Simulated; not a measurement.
# MgO (Fm-3m): Ti_Mg, q = +2

Aim: the structure, spin and electronic states of Ti_Mg in MgO (Fm-3m) with charge +2. The model is a cell of 54 host atoms with 1 Mg taken out and 1 Ti put in.

Calculated with an electronic-structure code; plane-wave PAW DFT, r2SCAN; relaxation and single points of a defect supercell at fixed charge in a uniform background.

## Step 1: Starting point

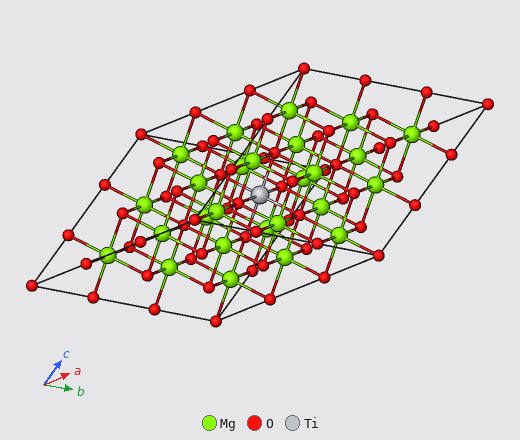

Start, viewed from a free direction; magnesium green, oxygen red, titanium light grey. Bonds to atoms that aren't drawn are left out. Some periodic images of atoms are drawn too.

The cell holds 54 atoms: 26 Mg, 27 O and 1 Ti. Its edges and angles: a = 8.925 Å, b = 8.925 Å, c = 8.925 Å, α = 60.0°, β = 60.0°, γ = 60.0°. It derives from MgO (space group Fm-3m). Nearest the centre at fractional (0.667, 0.667, 0.333): Ti51 at 0.00 Å, O28 at 2.10 Å, O44 at 2.10 Å, O32 at 2.10 Å, O34 at 2.10 Å, O46 at 2.10 Å, O50 at 2.10 Å, Mg9 at 2.98 Å. The cell carries charge +2.

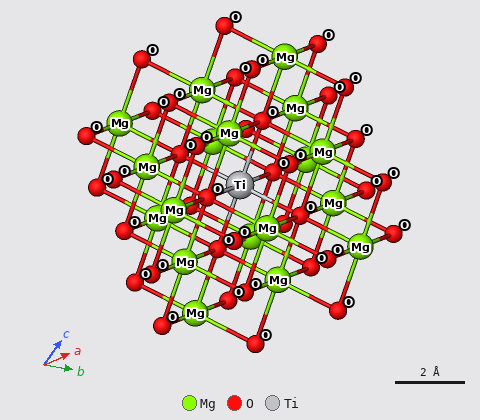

The atoms within 5 Å of the centre.

The host's dielectric constants go in as inputs: 3.24 for the electrons alone, 10.37 with the ions, from a response run on this crystal (DFPT, PBEsol) at that run's own cell.

The cell's shortest repeat is 8.9 Å.

## Step 2: Geometry, r2SCAN

Each atom starts 0.05 Å or so off its site in a random direction: a symmetric start keeps its symmetry, and would miss off-centre moves and Jahn–Teller distortions. Forces are taken at one point at (¼, ¼, ¼). The cell holds 2 electrons fewer than the neutral one, with a uniform background that keeps it neutral on the whole.

Input file qp2.relax/input.yaml:

```yaml
crystal:
  lattice:
    - [0.0, 6.31124291, 6.31124291]
    - [6.31124291, 0.0, 6.31124291]
    - [6.31124291, 6.31124291, 0.0]
  atoms:
    - { symbol: Mg, position: [0.0, 0.0, 0.0] }
    - { symbol: O, position: [0.16666667, 0.16666667, 0.16666667] }
    - { symbol: Mg, position: [0.0, 0.0, 0.33333333] }
    - { symbol: O, position: [0.16666667, 0.16666667, 0.5] }
    - { symbol: Mg, position: [0.0, 0.0, 0.66666667] }
    - { symbol: O, position: [0.16666667, 0.16666667, 0.83333333] }
    - { symbol: Mg, position: [0.0, 0.33333333, 0.0] }
    - { symbol: O, position: [0.16666667, 0.5, 0.16666667] }
    - { symbol: Mg, position: [0.0, 0.33333333, 0.33333333] }
    - { symbol: O, position: [0.16666667, 0.5, 0.5] }
    - { symbol: Mg, position: [0.0, 0.33333333, 0.66666667] }
    - { symbol: O, position: [0.16666667, 0.5, 0.83333333] }
    - { symbol: Mg, position: [0.0, 0.66666667, 0.0] }
    - { symbol: O, position: [0.16666667, 0.83333333, 0.16666667] }
    - { symbol: Mg, position: [0.0, 0.66666667, 0.33333333] }
    - { symbol: O, position: [0.16666667, 0.83333333, 0.5] }
    - { symbol: Mg, position: [0.0, 0.66666667, 0.66666667] }
    - { symbol: O, position: [0.16666667, 0.83333333, 0.83333333] }
    - { symbol: Mg, position: [0.33333333, 0.0, 0.0] }
    - { symbol: O, position: [0.5, 0.16666667, 0.16666667] }
    - { symbol: Mg, position: [0.33333333, 0.0, 0.33333333] }
    - { symbol: O, position: [0.5, 0.16666667, 0.5] }
    - { symbol: Mg, position: [0.33333333, 0.0, 0.66666667] }
    - { symbol: O, position: [0.5, 0.16666667, 0.83333333] }
    - { symbol: Mg, position: [0.33333333, 0.33333333, 0.0] }
    - { symbol: O, position: [0.5, 0.5, 0.16666667] }
    - { symbol: Mg, position: [0.33333333, 0.33333333, 0.33333333] }
    - { symbol: O, position: [0.5, 0.5, 0.5] }
    - { symbol: Mg, position: [0.33333333, 0.33333333, 0.66666667] }
    - { symbol: O, position: [0.5, 0.5, 0.83333333] }
    - { symbol: Mg, position: [0.33333333, 0.66666667, 0.0] }
    - { symbol: O, position: [0.5, 0.83333333, 0.16666667] }
    - { symbol: Mg, position: [0.33333333, 0.66666667, 0.33333333] }
    - { symbol: O, position: [0.5, 0.83333333, 0.5] }
    - { symbol: Mg, position: [0.33333333, 0.66666667, 0.66666667] }
    - { symbol: O, position: [0.5, 0.83333333, 0.83333333] }
    - { symbol: Mg, position: [0.66666667, 0.0, 0.0] }
    - { symbol: O, position: [0.83333333, 0.16666667, 0.16666667] }
    - { symbol: Mg, position: [0.66666667, 0.0, 0.33333333] }
    - { symbol: O, position: [0.83333333, 0.16666667, 0.5] }
    - { symbol: Mg, position: [0.66666667, 0.0, 0.66666667] }
    - { symbol: O, position: [0.83333333, 0.16666667, 0.83333333] }
    - { symbol: Mg, position: [0.66666667, 0.33333333, 0.0] }
    - { symbol: O, position: [0.83333333, 0.5, 0.16666667] }
    - { symbol: Mg, position: [0.66666667, 0.33333333, 0.33333333] }
    - { symbol: O, position: [0.83333333, 0.5, 0.5] }
    - { symbol: Mg, position: [0.66666667, 0.33333333, 0.66666667] }
    - { symbol: O, position: [0.83333333, 0.5, 0.83333333] }
    - { symbol: Mg, position: [0.66666667, 0.66666667, 0.0] }
    - { symbol: O, position: [0.83333333, 0.83333333, 0.16666667] }
    - { symbol: Ti, position: [0.66666667, 0.66666667, 0.33333333] }
    - { symbol: O, position: [0.83333333, 0.83333333, 0.5] }
    - { symbol: Mg, position: [0.66666667, 0.66666667, 0.66666667] }
    - { symbol: O, position: [0.83333333, 0.83333333, 0.83333333] }
  host:
    repeats: [3, 3, 3]
    atoms:
      - { symbol: Mg, position: [0.0, 0.0, 0.0] }
      - { symbol: O, position: [0.5, 0.5, 0.5] }
total_charge: 2
basis:
  ecutwfc: 500
  xc_grid: 2
hamiltonian:
  xc: r2scan
  pseudopotentials: { kind: paw, paw: { folder: soft_1 } }
kpoints:
  mp_grid: { grid: [1, 1, 1], shift: [0.25, 0.25, 0.25] }
scf:
  occupations: { method: fixed }
  max_iter: 80
output:
  forces: true
  charged_corrections:
    epsilon: 3.24
    static_epsilon: 10.37
    defect_position: [0.666667, 0.666667, 0.333333]
relax:
  f_tol: 0.02
  max_steps: 80
  random_displacement: { amplitude: 0.05, seed: 249 }
checkpoint:
  write: "../qp2.relax.run"
  compress: false
  write_wavefunctions: true
  write_every: 100000
```

On the command line:

```bash
$ dft run input.yaml --threads 4 --pin off --max-ram 15073MiB --backend cpu --events-out ev --progress --plain --runs-dir out
```

Numbers of over 12 decimals in the logs are rounded to 6 here.

The log of the run:

```text
[... repeated set-up lines and file paths are left out, and long positions are rounded to six places ...]
Engine: dft, x86_64-unknown-linux-gnu
Pseudopotentials: kind: paw
Pseudopotential: Mg, paw, valence charge 10, recommended cutoff 500 eV (meta_gga), soft_1/Mg.paw
Pseudopotential: O, paw, valence charge 6, recommended cutoff 500 eV (meta_gga), soft_1/O.paw
Pseudopotential: Ti, paw, valence charge 12, recommended cutoff 500 eV (meta_gga), soft_1/Ti.paw
Functional definition: r2SCAN
  parameter k0 = 0.174
  parameter k1 = 0.065
  parameter a1 = 4.9479
  exchange = r2scan_x(k0 = k0, k1 = k1, a1 = a1)
  correlation = r2scan_c
Crystal: 54 atoms, lattice volume = 502.776 Å³
Basis set: ecut = 500 eV, 12675 PW (Γ), exchange–correlation on 144×144×144 points (8 copies of the dense FFT grid, shifted against one another)
Bands: 270, of which v1, the nominal top of the filled ones, is band 216 counted from 1 (215 counted from 0)
Symmetry: 1 space group operations
k-points: 1
Non-local potential: Mg, projectors of the file, l = 0: 3, l = 1: 2, l = 2: 1
Non-local potential: O, projectors of the file, l = 0: 2, l = 1: 2, l = 2: 1
Non-local potential: Ti, projectors of the file, l = 0: 3, l = 1: 2, l = 2: 3, l = 3: 1
PAW form: soft (Blöchl's): semilocal exchange-correlation on the pseudo side does not see the compensation charge
PAW frozen core: Mg, regenerated for the run's functional (the file was generated under x = pbe(κ = 0.804, μ = 0.219515), c = pbe(β = 0.066725))
PAW frozen core: O, regenerated for the run's functional (the file was generated under x = pbe(κ = 0.804, μ = 0.219515), c = pbe(β = 0.066725))
PAW frozen core: Ti, regenerated for the run's functional (the file was generated under x = pbe(κ = 0.804, μ = 0.219515), c = pbe(β = 0.066725))
PAW one-centre angular grid: Mg, 302 points (default); XC on 224 Gauss nodes
PAW one-centre angular grid: O, 302 points (default); XC on 160 Gauss nodes
PAW one-centre angular grid: Ti, 590 points (default); XC on 160 Gauss nodes
Initial density: superposition of atomic densities (chi_scale 0.1, normalization cell, long waves kept (reshape's long-wave potential 0.04 eV rms))
Initial wavefunctions: pseudopotential atomic-orbital guess
Functional: x = r2scan, c = r2scan; τ floored in thin density (d = 2e-4 eV/Å³)
SCF iter   1: F=—  HF=-68042.202634 eV  |F-HF|=—  |Δ(HF+E_count)|=         —  Δρ=8.99e-2  dr2=2.54e1  dr2_τ=2.06e0  ethr=3.10e-3  ⟨swp⟩=5.0  Hψ=752  notcnv=0  defer=50
preconditioner: auto → Resta (q_TF=auto, 2.660 Å⁻¹)  ε∞=3.2  [insulator: Δε(μ)=3.635 eV  Ē_g=16.487 eV  n_scr=168 (ndim 8)  ℏωp=24.3 eV  f_vac=0.000  ε∞_Penn≈3.2]
SCF iter   2: F=—  HF=-68047.103872 eV  |F-HF|=—  |Δ(HF+E_count)|=    4.90e0  Δρ=4.54e-2  dr2=6.55e0  dr2_τ=3.54e-1  ethr=3.10e-3  ⟨swp⟩=3.0  Hψ=485  notcnv=0  defer=49
SCF iter   3: F=—  HF=-68051.135329 eV  |F-HF|=—  |Δ(HF+E_count)|=    4.03e0  Δρ=1.97e-2  dr2=2.49e0  dr2_τ=1.52e-1  ethr=1.52e-3  ⟨swp⟩=3.0  Hψ=420  notcnv=0  defer=49
SCF iter   4: F=—  HF=-68051.162584 eV  |F-HF|=—  |Δ(HF+E_count)|=   2.73e-2  Δρ=9.39e-3  dr2=5.00e-1  dr2_τ=4.24e-2  ethr=5.76e-4  ⟨swp⟩=3.0  Hψ=486  notcnv=0  defer=51
SCF iter   5: F=—  HF=-68051.172071 eV  |F-HF|=—  |Δ(HF+E_count)|=   9.49e-3  Δρ=2.01e-3  dr2=1.48e-2  dr2_τ=1.43e-3  ethr=1.16e-4  ⟨swp⟩=3.0  Hψ=336  notcnv=0  defer=52
SCF iter   6: F=—  HF=-68051.181016 eV  |F-HF|=—  |Δ(HF+E_count)|=   8.95e-3  Δρ=8.05e-4  dr2=2.93e-3  dr2_τ=2.13e-4  ethr=3.43e-6  ⟨swp⟩=2.0  Hψ=331  notcnv=0  defer=52
SCF iter   7: F=—  HF=-68051.182350 eV  |F-HF|=—  |Δ(HF+E_count)|=   1.33e-3  Δρ=3.15e-4  dr2=5.48e-4  dr2_τ=4.24e-5  ethr=6.78e-7  ⟨swp⟩=2.0  Hψ=380  notcnv=0  defer=52
SCF iter   8: F=-68051.182367 eV  HF=-68051.182363 eV  |F-HF|=3.25e-6  |Δ(HF+E_count)|=   1.30e-5  Δρ=4.67e-5  dr2=7.55e-6  dr2_τ=1.25e-6  ethr=2.31e-9  ⟨swp⟩=3.0  Hψ=914  notcnv=0
SCF 1 converged in 8 iterations: F = -68051.182367 eV  dr2 = 7.55e-6
  greatest PAW one-centre occupation: 1.000 electrons in one spin orbital (limit 2), on the Mg atom at site 26 (counted from 0), in its partial waves of l = 0
relax step   1: F+E_penalty+E_count = -68051.18236660 eV  Δ(F+E_penalty+E_count) = +0.000e0 eV  max|allowed force component| = 2.859e0 eV/Å  Δτ_max = 0.0000 Å  (8 SCF iters, dr2 threshold 1.00e-5 eV, accepted)
[... the SCF cycles and remarks between the steps are left out from here to the last step ...]
relax step   2: F+E_penalty+E_count = -68052.94829120 eV  Δ(F+E_penalty+E_count) = -1.766e0 eV  max|allowed force component| = 1.103e0 eV/Å  Δτ_max = 0.0976 Å  (7 SCF iters, dr2 threshold 1.00e-4 eV, accepted)
relax step   3: F+E_penalty+E_count = -68053.37449889 eV  Δ(F+E_penalty+E_count) = -4.262e-1 eV  max|allowed force component| = 4.181e-2 eV/Å  Δτ_max = 0.0691 Å  (7 SCF iters, dr2 threshold 7.60e-5 eV, accepted)
relax step   4: F+E_penalty+E_count = -68053.37449950 eV  Δ(F+E_penalty+E_count) = -6.127e-7 eV  max|allowed force component| = 4.178e-2 eV/Å  Δτ_max = 0.0000 Å  (4 SCF iters, accepted)
relax step   5: F+E_penalty+E_count = -68053.37528568 eV  Δ(F+E_penalty+E_count) = -7.862e-4 eV  max|allowed force component| = 2.419e-2 eV/Å  Δτ_max = 0.0046 Å  (7 SCF iters, accepted)
SCF iter   1: F=—  HF=-68053.374790 eV  |F-HF|=—  |Δ(HF+E_count)|=         —  Δρ=9.36e-5  dr2=3.15e-5  dr2_τ=2.43e-4  ethr=4.03e-8  ⟨swp⟩=4.0  Hψ=479  notcnv=0  defer=51
SCF iter   2: F=—  HF=-68053.375383 eV  |F-HF|=—  |Δ(HF+E_count)|=   5.93e-4  Δρ=5.28e-5  dr2=9.52e-6  dr2_τ=7.00e-7  ethr=7.30e-9  ⟨swp⟩=2.0  Hψ=474  notcnv=0  defer=48
SCF iter   3: F=—  HF=-68053.375385 eV  |F-HF|=—  |Δ(HF+E_count)|=   1.50e-6  Δρ=2.43e-5  dr2=2.37e-6  dr2_τ=3.52e-7  ethr=2.20e-9  ⟨swp⟩=2.0  Hψ=432  notcnv=0  defer=48
SCF iter   4: F=-68053.375384 eV  HF=-68053.375384 eV  |F-HF|=4.22e-8  |Δ(HF+E_count)|=   2.86e-7  Δρ=5.57e-6  dr2=6.73e-8  dr2_τ=1.11e-8  ethr=2.31e-11  ⟨swp⟩=3.0  Hψ=969  notcnv=0
SCF 6 converged in 4 iterations: F = -68053.375384 eV  dr2 = 6.73e-8
relax step   6: F+E_penalty+E_count = -68053.37538427 eV  Δ(F+E_penalty+E_count) = -9.859e-5 eV  max|allowed force component| = 1.345e-2 eV/Å  Δτ_max = 0.0010 Å  (4 SCF iters, accepted)
NSCF: frozen V_eff on 1 k-points
the band table was solved once a step of the walk had ended and its energy, with any forces and stress, was formed, with the checks that follow a solve (1109 applications of the Hamiltonian). They found nothing against the state; [...]
iter 1 solved again at ethr=1.56e-11 eV; its pass at ethr=3.10e-3 eV (dr2=6.72e-8 eV) is discarded
SCF iter   1: F=—  HF=-68053.375384 eV  |F-HF|=—  |Δ(HF+E_count)|=         —  Δρ=5.57e-6  dr2=6.73e-8  dr2_τ=1.11e-8  ethr=1.56e-11  ⟨swp⟩=1.0  Hψ=751  notcnv=0
SCF iter   2: F=-68053.375384 eV  HF=-68053.375384 eV  |F-HF|=1.16e-8  |Δ(HF+E_count)|=   3.95e-8  Δρ=3.18e-6  dr2=2.36e-8  dr2_τ=1.76e-9  ethr=1.56e-11  ⟨swp⟩=3.0  Hψ=601  notcnv=0
SCF 7 converged in 2 iterations: F = -68053.375384 eV  dr2 = 2.36e-8
NSCF: frozen V_eff on 1 k-points
the band table was solved once a step of the walk had ended and its energy, with any forces and stress, was formed, with the checks that follow a solve (791 applications of the Hamiltonian). They found nothing against the state; [...]
SCF converged after 2 iterations
Free energy (F): -68053.375384 eV
Harris-Foulkes:  -68053.375384 eV  (|F-HF|=1.16e-8)
Internal energy: -68053.375384 eV  (E = F + TS)
E sigma→0 (E₀):  -68053.375384 eV
Fermi energy:    7.873118 eV
--- Per-component energies (eV) ---
  E_band       = -8271.404210
  E_kinetic    = 6782.566391
  E_local      = -45060.288398  (includes V_loc(G=0)·N_el)
  E_nonlocal   = 6516.691755
  E_hartree    = 15039.081941
  E_xc         = -2733.339484
  E_vxc        = -3936.593949  (∫ρ·V_xc dr)
  E_paw        = -13412.344626  (= ΣΔE_a)
  E_vpaw       = -2903.527249  (= ΣTr[D̂ρ^β])
  E_aug_tail   = 0.007723  (compensation charges beyond the density's cutoff)
  E_vtau       = 251.575296  (kinetic-family band-sum trace: ∫τ·v_τ [+ j·A + Jᵃ·Aᵃ] dr)
  E_ewald      = -35183.953410
  E_core_change = -1.797277  (= ΣΔE_core)
  E_smearing   = -0.000000  (= −TS)
  E_closure    = -0.000000  (closes the sum)
  E_deformation_potential = 37.261295  (in the stress; not in F)
  Σ components = -68053.375384   (vs F -68053.375384, Δ=0.00e0)
--- Forces (eV/Å), atoms counted from 1 ---
  atom   1  Mg    -0.00038344     0.00041031     0.00105229
  atom   2  O     -0.00002662     0.00059977    -0.00005062
  [... 25 atoms left out ...]
  atom  28  O     -0.00122225    -0.00179698    -0.00375506
  [... 3 atoms left out ...]
  atom  32  O     -0.00130209    -0.00925964    -0.00108488
  [... 1 atom left out ...]
  atom  34  O     -0.00597818    -0.00123940    -0.00127396
  atom  35  Mg    -0.00089628     0.00079060     0.00227812
  [... 8 atoms left out ...]
  atom  44  O     -0.00933644    -0.00111081    -0.00096998
  [... 1 atom left out ...]
  atom  46  O     -0.00047256    -0.00613819    -0.00015777
  atom  47  Mg     0.00003735    -0.00129373     0.00073514
  [... 2 atoms left out ...]
  atom  50  O     -0.00139760    -0.00038589    -0.00308016
  atom  51  Ti     0.01281693     0.01346450     0.00532216
  [... 1 atom left out ...]
  atom  53  Mg     0.00135733     0.00296188     0.00163117
  [... 1 atom left out ...]
  max |Σ_I F_I| component: 8.42e-3 eV/Å
--- Charged-cell corrections in eV (Makov–Payne, q = +2.000 e, ε = 10.370) ---
  F (periodic)     = -68053.375384  (uncorrected; the corrections below are reported, never added to it)
  E_corr1          = +1.008752  (monopole, q²α_M/2εL)
  F Makov-Payne    = -68052.366632  (F + E_corr1; no measured alignment; for a localised charge, not one spread in a band: unchecked)
  no potential alignment in this run, which stands beside a crystal: run the host's input off dft write-host-input, and read the two finished runs by dft place-levels (neither reads a slab, a wire or a sheet, whose cell leaves a vacuum)
--- Band table (eV) ---
  k-point 0: bands = ["-66.9747", "-66.9715", "-66.9712", "-66.9712", [... 262 left out ...] "21.2510", "21.2549", "21.2552", "21.3546"]
--- Relaxed structure (6 steps of the walk, 6 accepted, 0 SCFs on fresh bases) ---
  F+E_penalty+E_count = -68053.37538427 eV   max|allowed force component| = 1.345e-2 eV/Å
  atoms:
    - { symbol: Mg, position: [0.002660, 0.002255, -0.002704] }
    - { symbol: O, position: [0.166756, 0.166339, 0.165638] }
    [... 25 atoms left out ...]
    - { symbol: O, position: [0.509221, 0.508786, 0.491212] }
    [... 3 atoms left out ...]
    - { symbol: O, position: [0.509256, 0.824300, 0.175704] }
    [... 1 atom left out ...]
    - { symbol: O, position: [0.508732, 0.823982, 0.490855] }
    - { symbol: Mg, position: [0.328191, 0.666348, 0.671784] }
    [... 8 atoms left out ...]
    - { symbol: O, position: [0.824714, 0.508839, 0.175707] }
    [... 1 atom left out ...]
    - { symbol: O, position: [0.824407, 0.508296, 0.490855] }
    - { symbol: Mg, position: [0.666805, 0.327762, 0.671781] }
    [... 2 atoms left out ...]
    - { symbol: O, position: [0.824377, 0.823967, 0.175194] }
    - { symbol: Ti, position: [0.666740, 0.666310, 0.333074] }
    [... 1 atom left out ...]
    - { symbol: Mg, position: [0.666712, 0.666312, 0.671790] }
    [... 1 atom left out ...]
```

Wall time 90 s (4 threads of Intel Xeon Platinum 8259CL at 2.50GHz (Skylake/Cascade Lake), shared host); peak memory 1.6 GiB; 5.5 min of CPU time.

Step by step:

| step | energy less that of the first step (eV) | largest force component (eV/Å) |
| --- | --- | --- |
| 1 | 0.0000 | 2.8593 |
| 2 | -1.7659 | 1.1030 |
| 3 | -2.1921 | 0.0418 |
| 4 | -2.1921 | 0.0418 |
| 5 | -2.1929 | 0.0242 |
| 6 | -2.1930 | 0.0134 |

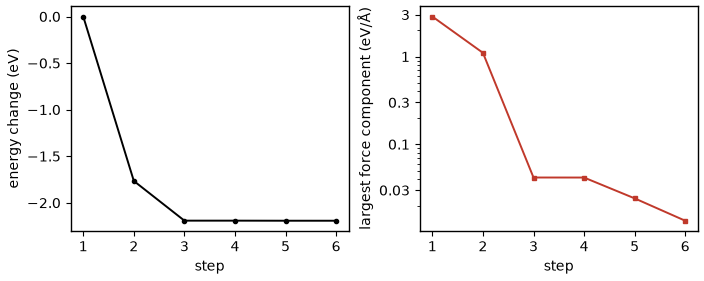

Energy and largest force along the relaxation.

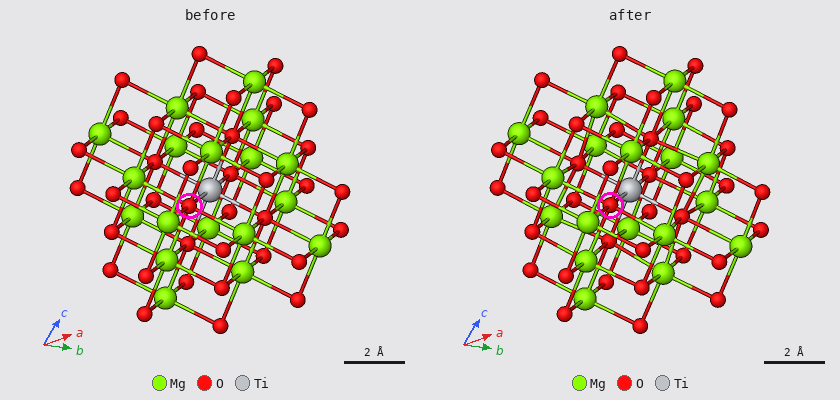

Before and after: the atoms that start within 5 Å of the centre. O44, which moves most, is ringed if it is among them.

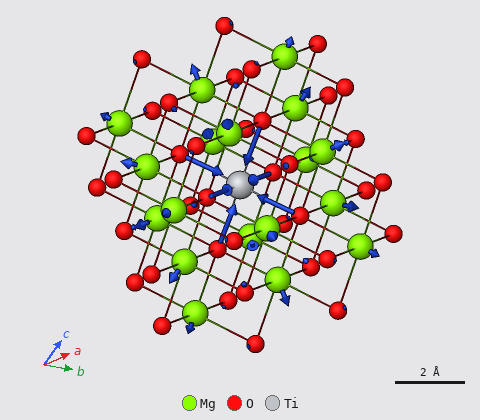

Displacements in the relaxation from the typed sites near the centre, exaggerated, the mean shift taken out; the longest in the cell stands for 0.12 Å.

The atoms that moved most (Å, from the sites as typed, ahead of the random displacement, the mean shift of all atoms taken out):

| atom | dx | dy | dz | length |
| --- | --- | --- | --- | --- |
| O44 | 0.116 | 0.003 | 0.003 | 0.116 |
| O32 | 0.003 | 0.116 | 0.003 | 0.116 |
| O28 | 0.003 | 0.003 | 0.115 | 0.115 |
| O50 | -0.002 | -0.003 | -0.114 | 0.114 |
| O46 | -0.003 | -0.114 | -0.003 | 0.114 |
| O34 | -0.114 | -0.002 | -0.003 | 0.114 |
| Mg49 | -0.034 | -0.034 | 0.000 | 0.048 |
| Mg33 | 0.000 | -0.034 | -0.034 | 0.048 |

The largest force component ends at 0.0134 eV/Å, within the tolerance of 0.02 eV/Å. The energy fell by 2.19 eV, counted from the randomly displaced start.

Neighbours of Ti51 at the end:

| atom | distance (Å) |
| --- | --- |
| O44 | 1.987 |
| O32 | 1.987 |
| O28 | 1.988 |
| O50 | 1.990 |
| O46 | 1.991 |
| O34 | 1.991 |
| Mg49 | 3.021 |
| Mg37 | 3.022 |
| Mg45 | 3.022 |
| Mg33 | 3.022 |
| Mg13 | 3.022 |
| Mg9 | 3.022 |
| Mg21 | 3.022 |
| Mg47 | 3.022 |
| Mg35 | 3.022 |
| Mg39 | 3.023 |

[end of part 1 of 2]

[Logs are printed without paths, hosts, clocks, repeated set-up lines and the standing remarks that a program may print on its own settings, such as how far it seeks lower states.]

[Hosts, paths, dates, database ids (printed as entryN), source tags and the programs' standing remarks are cut or masked in the printed files.]

[A defect's name tells the site on which it was built; relaxed atoms can leave that site.]

[For some hosts the program warned that the k-mesh of the response run may be too coarse for force constants and the static dielectric constant; such warnings are not shown here.]
